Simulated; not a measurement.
# C5H7F2GaO2: molecular dynamics (part 1 of 2)

The run: molecular dynamics of C5H7F2GaO2. Method and program: RKS BLYP-d3bjatm/6-31G*.

The geometry comes from this level: PBE0-D4/def2-TZVP.

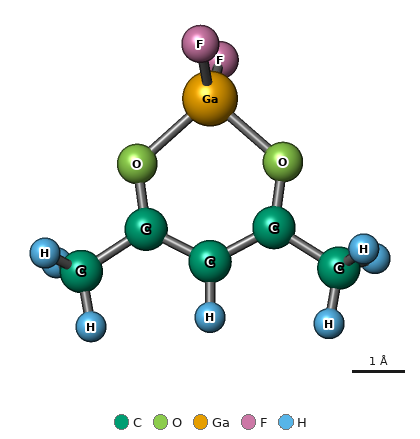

Figure 1. The input geometry (ball-and-stick view, seen on its broad side). Sticks mark near contacts. Bond lengths as drawn: C–C 1.40 to 1.49 Å, C–H 1.08 to 1.09 Å, C–O 1.28 Å, F–Ga 1.75 Å and Ga–O 1.88 Å.

**Input file**
```yaml
crystal:
  periodic: [false, false, false]
  atoms:
    - {symbol: C, position_ang: [1.509978, -2.081947, -0.677167]}
    - {symbol: C, position_ang: [0.941936, -0.779601, -0.226944]}
    - {symbol: C, position_ang: [-0.437839, -0.574110, -0.241063]}
    - {symbol: C, position_ang: [-1.082119, 0.598108, 0.155178]}
    - {symbol: C, position_ang: [-2.568157, 0.694100, 0.092427]}
    - {symbol: O, position_ang: [-0.497419, 1.648239, 0.587020]}
    - {symbol: Ga, position_ang: [1.370748, 1.802991, 0.768135]}
    - {symbol: F, position_ang: [1.795877, 1.959363, 2.455563]}
    - {symbol: F, position_ang: [1.980384, 3.006673, -0.341859]}
    - {symbol: O, position_ang: [1.809047, 0.078389, 0.151323]}
    - {symbol: H, position_ang: [2.201110, -1.900017, -1.503729]}
    - {symbol: H, position_ang: [0.741140, -2.785358, -0.989756]}
    - {symbol: H, position_ang: [2.095354, -2.513825, 0.138134]}
    - {symbol: H, position_ang: [-1.057410, -1.388517, -0.586597]}
    - {symbol: H, position_ang: [-2.841824, 1.532056, -0.553263]}
    - {symbol: H, position_ang: [-3.028824, -0.219554, -0.277228]}
    - {symbol: H, position_ang: [-2.950881, 0.922610, 1.090025]}
basis:
  gaussian: {orbitals: "6-31G*"}
hamiltonian: {xc: {name: BLYP}, dispersion: d3bjatm}
md: {timestep: 2 fs, n_steps: 50, ensemble: nve, temperature: 700, initial_velocities: maxwell_boltzmann, seed: 595}
```

Run on 4 CPU threads, shared host.

Launch command:
```bash
dft run in.yaml --threads 4 --pin off --events-out ev --progress --plain --max-ram 46080MiB --backend cuda --devices 0, --max-vram 37GiB
```

**Output**
```
Functional definition: BLYP
  name "BLYP"
  cite "Becke, Phys. Rev. A 38, 3098 (1988) doi:10.1103/PhysRevA.38.3098"
  cite "Lee, Yang & Parr, Phys. Rev. B 37, 785 (1988) doi:10.1103/PhysRevB.37.785"
  parameter beta = 0.0042
  parameter a = 0.04918
  parameter b = 0.132
  parameter c = 0.2533
  parameter d = 0.349
  exchange = b88_x(beta = beta)
  correlation = lyp_c(a = a, b = b, c = c, d = d)
2045 factors; their error is unknown
mean field evaluation 1: about -67180.8163 eV, gradient 1.0e2 eV
mean field evaluation 2: about -67138.2031 eV, gradient 1.9e2 eV
mean field evaluation 4: about -67199.5777 eV, gradient 9.0e0 eV
mean field evaluation 8: about -67199.7606 eV, gradient 6.6e-2 eV
mean field evaluation 16: about -67199.6295 eV, gradient 4.6e-4 eV
mean field -67199.62948642 eV, -2469.5408340813 hartree, gradient 2.0e-5 eV, S^2 0.000000; 0 other end points of the search recorded, 0 dependent functions left out
the calculation of the forces begins
reference -67199.62991715 eV, -2469.5408499100 hartree; 51, 51 occupied and 133, 133 virtual orbitals, 2045 factors
md step     0: t =     0.00 fs  T =   700.0 K  F+E_penalty+E_count = -67200.52021248 eV  E_kin = 1.357230 eV  conserved = -67199.16298249 eV  (32 SCF iters)
these checks for a lower state are left out or cut short: starts, cluster_reference, orbital_swaps, neighbouring_geometries, increment
2045 factors; their error is unknown
mean field -67198.88672053 eV, -2469.5135379380 hartree, gradient 1.7e-5 eV, S^2 0.000000; 0 other end points of the search recorded, 0 dependent functions left out
the calculation of the forces begins
reference -67198.88714841 eV, -2469.5135536622 hartree; 51, 51 occupied and 133, 133 virtual orbitals, 2045 factors
md step     1: t =     2.00 fs  T =   459.9 K  F+E_penalty+E_count = -67199.78178043 eV  E_kin = 0.891683 eV  conserved = -67198.89009792 eV  (34 SCF iters, 5 dispersion substeps)
[... from here on the SCF iterations and repeated set-up lines of each step are left out, up to the last step ...]
md step     2: t =     4.00 fs  T =   533.6 K  F+E_penalty+E_count = -67200.16188250 eV  E_kin = 1.034593 eV  conserved = -67199.12728932 eV  (34 SCF iters, 5 dispersion substeps)
md step     3: t =     6.00 fs  T =   323.9 K  F+E_penalty+E_count = -67199.62561817 eV  E_kin = 0.627964 eV  conserved = -67198.99765436 eV  (34 SCF iters, 5 dispersion substeps)
md step     4: t =     8.00 fs  T =   292.8 K  F+E_penalty+E_count = -67199.55820503 eV  E_kin = 0.567787 eV  conserved = -67198.99041811 eV  (34 SCF iters, 5 dispersion substeps)
md step     5: t =    10.00 fs  T =   469.1 K  F+E_penalty+E_count = -67200.04428756 eV  E_kin = 0.909610 eV  conserved = -67199.13467738 eV  (34 SCF iters, 5 dispersion substeps)
md step     6: t =    12.00 fs  T =   330.2 K  F+E_penalty+E_count = -67199.53710782 eV  E_kin = 0.640152 eV  conserved = -67198.89695586 eV  (34 SCF iters, 5 dispersion substeps)
md step     7: t =    14.00 fs  T =   478.2 K  F+E_penalty+E_count = -67200.01789778 eV  E_kin = 0.927187 eV  conserved = -67199.09071066 eV  (33 SCF iters, 5 dispersion substeps)
md step     8: t =    16.00 fs  T =   368.3 K  F+E_penalty+E_count = -67199.70580704 eV  E_kin = 0.714064 eV  conserved = -67198.99174330 eV  (34 SCF iters, 5 dispersion substeps)
md step     9: t =    18.00 fs  T =   332.0 K  F+E_penalty+E_count = -67199.60393042 eV  E_kin = 0.643701 eV  conserved = -67198.96022974 eV  (35 SCF iters, 5 dispersion substeps)
md step    10: t =    20.00 fs  T =   527.4 K  F+E_penalty+E_count = -67200.11944681 eV  E_kin = 1.022596 eV  conserved = -67199.09685130 eV  (34 SCF iters, 5 dispersion substeps)
md step    11: t =    22.00 fs  T =   439.3 K  F+E_penalty+E_count = -67199.74633220 eV  E_kin = 0.851790 eV  conserved = -67198.89454225 eV  (34 SCF iters, 5 dispersion substeps)
md step    12: t =    24.00 fs  T =   576.3 K  F+E_penalty+E_count = -67200.14713226 eV  E_kin = 1.117475 eV  conserved = -67199.02965746 eV  (36 SCF iters, 5 dispersion substeps)
md step    13: t =    26.00 fs  T =   489.8 K  F+E_penalty+E_count = -67199.92531333 eV  E_kin = 0.949592 eV  conserved = -67198.97572154 eV  (35 SCF iters, 5 dispersion substeps)
md step    14: t =    28.00 fs  T =   375.3 K  F+E_penalty+E_count = -67199.64852957 eV  E_kin = 0.727765 eV  conserved = -67198.92076451 eV  (36 SCF iters, 5 dispersion substeps)
md step    15: t =    30.00 fs  T =   497.5 K  F+E_penalty+E_count = -67200.00857311 eV  E_kin = 0.964616 eV  conserved = -67199.04395738 eV  (35 SCF iters, 5 dispersion substeps)
md step    16: t =    32.00 fs  T =   398.0 K  F+E_penalty+E_count = -67199.63263369 eV  E_kin = 0.771750 eV  conserved = -67198.86088368 eV  (35 SCF iters, 5 dispersion substeps)
md step    17: t =    34.00 fs  T =   472.9 K  F+E_penalty+E_count = -67199.84751038 eV  E_kin = 0.916878 eV  conserved = -67198.93063283 eV  (34 SCF iters, 5 dispersion substeps)
md step    18: t =    36.00 fs  T =   388.6 K  F+E_penalty+E_count = -67199.69392392 eV  E_kin = 0.753402 eV  conserved = -67198.94052195 eV  (59 SCF iters, 5 dispersion substeps)
md step    19: t =    38.00 fs  T =   231.5 K  F+E_penalty+E_count = -67199.31519798 eV  E_kin = 0.448885 eV  conserved = -67198.86631300 eV  (35 SCF iters, 5 dispersion substeps)
md step    20: t =    40.00 fs  T =   305.7 K  F+E_penalty+E_count = -67199.56179333 eV  E_kin = 0.592703 eV  conserved = -67198.96909078 eV  (36 SCF iters, 5 dispersion substeps)
md step    21: t =    42.00 fs  T =   207.1 K  F+E_penalty+E_count = -67199.20952621 eV  E_kin = 0.401632 eV  conserved = -67198.80789454 eV  (36 SCF iters, 5 dispersion substeps)
md step    22: t =    44.00 fs  T =   287.2 K  F+E_penalty+E_count = -67199.45244336 eV  E_kin = 0.556847 eV  conserved = -67198.89559597 eV  (36 SCF iters, 5 dispersion substeps)
md step    23: t =    46.00 fs  T =   302.6 K  F+E_penalty+E_count = -67199.52303288 eV  E_kin = 0.586749 eV  conserved = -67198.93628373 eV  (36 SCF iters, 5 dispersion substeps)
md step    24: t =    48.00 fs  T =   246.5 K  F+E_penalty+E_count = -67199.33971448 eV  E_kin = 0.477848 eV  conserved = -67198.86186650 eV  (36 SCF iters, 5 dispersion substeps)
md step    25: t =    50.00 fs  T =   363.0 K  F+E_penalty+E_count = -67199.64480004 eV  E_kin = 0.703826 eV  conserved = -67198.94097376 eV  (35 SCF iters, 5 dispersion substeps)
md step    26: t =    52.00 fs  T =   306.8 K  F+E_penalty+E_count = -67199.41483041 eV  E_kin = 0.594923 eV  conserved = -67198.81990715 eV  (35 SCF iters, 5 dispersion substeps)
md step    27: t =    54.00 fs  T =   390.7 K  F+E_penalty+E_count = -67199.72921378 eV  E_kin = 0.757602 eV  conserved = -67198.97161199 eV  (35 SCF iters, 5 dispersion substeps)
md step    28: t =    56.00 fs  T =   410.1 K  F+E_penalty+E_count = -67199.76083627 eV  E_kin = 0.795067 eV  conserved = -67198.96576901 eV  (36 SCF iters, 5 dispersion substeps)
md step    29: t =    58.00 fs  T =   421.7 K  F+E_penalty+E_count = -67199.74328826 eV  E_kin = 0.817565 eV  conserved = -67198.92572296 eV  (35 SCF iters, 5 dispersion substeps)
md step    30: t =    60.00 fs  T =   500.2 K  F+E_penalty+E_count = -67199.94491583 eV  E_kin = 0.969793 eV  conserved = -67198.97512270 eV  (35 SCF iters, 5 dispersion substeps)
md step    31: t =    62.00 fs  T =   449.5 K  F+E_penalty+E_count = -67199.74813675 eV  E_kin = 0.871515 eV  conserved = -67198.87662162 eV  (35 SCF iters, 5 dispersion substeps)
md step    32: t =    64.00 fs  T =   508.4 K  F+E_penalty+E_count = -67200.04162324 eV  E_kin = 0.985774 eV  conserved = -67199.05584910 eV  (35 SCF iters, 5 dispersion substeps)
md step    33: t =    66.00 fs  T =   421.5 K  F+E_penalty+E_count = -67199.78202781 eV  E_kin = 0.817317 eV  conserved = -67198.96471115 eV  (35 SCF iters, 5 dispersion substeps)
md step    34: t =    68.00 fs  T =   418.0 K  F+E_penalty+E_count = -67199.79122201 eV  E_kin = 0.810476 eV  conserved = -67198.98074565 eV  (35 SCF iters, 5 dispersion substeps)
md step    35: t =    70.00 fs  T =   433.7 K  F+E_penalty+E_count = -67199.84374169 eV  E_kin = 0.840814 eV  conserved = -67199.00292818 eV  (34 SCF iters, 5 dispersion substeps)
md step    36: t =    72.00 fs  T =   357.8 K  F+E_penalty+E_count = -67199.61898314 eV  E_kin = 0.693793 eV  conserved = -67198.92519009 eV  (34 SCF iters, 5 dispersion substeps)
md step    37: t =    74.00 fs  T =   443.0 K  F+E_penalty+E_count = -67199.96818843 eV  E_kin = 0.859003 eV  conserved = -67199.10918540 eV  (34 SCF iters, 5 dispersion substeps)
md step    38: t =    76.00 fs  T =   342.8 K  F+E_penalty+E_count = -67199.65256916 eV  E_kin = 0.664577 eV  conserved = -67198.98799203 eV  (34 SCF iters, 5 dispersion substeps)
md step    39: t =    78.00 fs  T =   341.8 K  F+E_penalty+E_count = -67199.70373130 eV  E_kin = 0.662642 eV  conserved = -67199.04108898 eV  (34 SCF iters, 5 dispersion substeps)
md step    40: t =    80.00 fs  T =   354.3 K  F+E_penalty+E_count = -67199.74018584 eV  E_kin = 0.687040 eV  conserved = -67199.05314601 eV  (34 SCF iters, 5 dispersion substeps)
md step    41: t =    82.00 fs  T =   271.0 K  F+E_penalty+E_count = -67199.49353737 eV  E_kin = 0.525527 eV  conserved = -67198.96801086 eV  (33 SCF iters, 5 dispersion substeps)
md step    42: t =    84.00 fs  T =   401.9 K  F+E_penalty+E_count = -67199.91008504 eV  E_kin = 0.779315 eV  conserved = -67199.13076972 eV  (33 SCF iters, 5 dispersion substeps)
md step    43: t =    86.00 fs  T =   365.1 K  F+E_penalty+E_count = -67199.76377355 eV  E_kin = 0.707910 eV  conserved = -67199.05586307 eV  (34 SCF iters, 5 dispersion substeps)
md step    44: t =    88.00 fs  T =   378.8 K  F+E_penalty+E_count = -67199.80833802 eV  E_kin = 0.734438 eV  conserved = -67199.07390015 eV  (34 SCF iters, 5 dispersion substeps)
md step    45: t =    90.00 fs  T =   462.0 K  F+E_penalty+E_count = -67199.99918849 eV  E_kin = 0.895678 eV  conserved = -67199.10351038 eV  (34 SCF iters, 5 dispersion substeps)
md step    46: t =    92.00 fs  T =   385.3 K  F+E_penalty+E_count = -67199.76785355 eV  E_kin = 0.747148 eV  conserved = -67199.02070561 eV  (34 SCF iters, 5 dispersion substeps)
md step    47: t =    94.00 fs  T =   490.4 K  F+E_penalty+E_count = -67200.09546704 eV  E_kin = 0.950766 eV  conserved = -67199.14470107 eV  (36 SCF iters, 5 dispersion substeps)
md step    48: t =    96.00 fs  T =   480.3 K  F+E_penalty+E_count = -67200.04863284 eV  E_kin = 0.931331 eV  conserved = -67199.11730141 eV  (35 SCF iters, 5 dispersion substeps)
md step    49: t =    98.00 fs  T =   404.7 K  F+E_penalty+E_count = -67199.85378547 eV  E_kin = 0.784661 eV  conserved = -67199.06912439 eV  (35 SCF iters, 5 dispersion substeps)
these checks for a lower state are left out or cut short: starts, cluster_reference, orbital_swaps, neighbouring_geometries, increment
2045 factors; their error is unknown
mean field -67199.08554293 eV, -2469.5208445266 hartree, gradient 2.4e-5 eV, S^2 0.000000; 0 other end points of the search recorded, 0 dependent functions left out
the calculation of the forces begins
reference -67199.08596992 eV, -2469.5208602181 hartree; 51, 51 occupied and 133, 133 virtual orbitals, 2045 factors
2045 factors; their error is unknown
mean field evaluation 416: about -67199.2188 eV, gradient 1.4e0 eV
mean field -67199.08554293 eV, -2469.5208445266 hartree, gradient 9.6e-6 eV, S^2 0.000000; 1 other end points of the search recorded, 0 dependent functions left out
the calculation of the forces begins
reference -67199.08596992 eV, -2469.5208602181 hartree; 51, 51 occupied and 133, 133 virtual orbitals, 2045 factors
md step    50: t =   100.00 fs  T =   432.2 K  F+E_penalty+E_count = -67199.96257784 eV  E_kin = 0.838081 eV  conserved = -67199.12449724 eV  (57 SCF iters, 5 dispersion substeps)
```

Run time: the run behind this (17 atoms in its input) took 65 s of wall time on one NVIDIA H100 GPU, with 4 threads of AMD EPYC 7R13. The machine and GPU were shared, so the time is rough. The program was a development build.
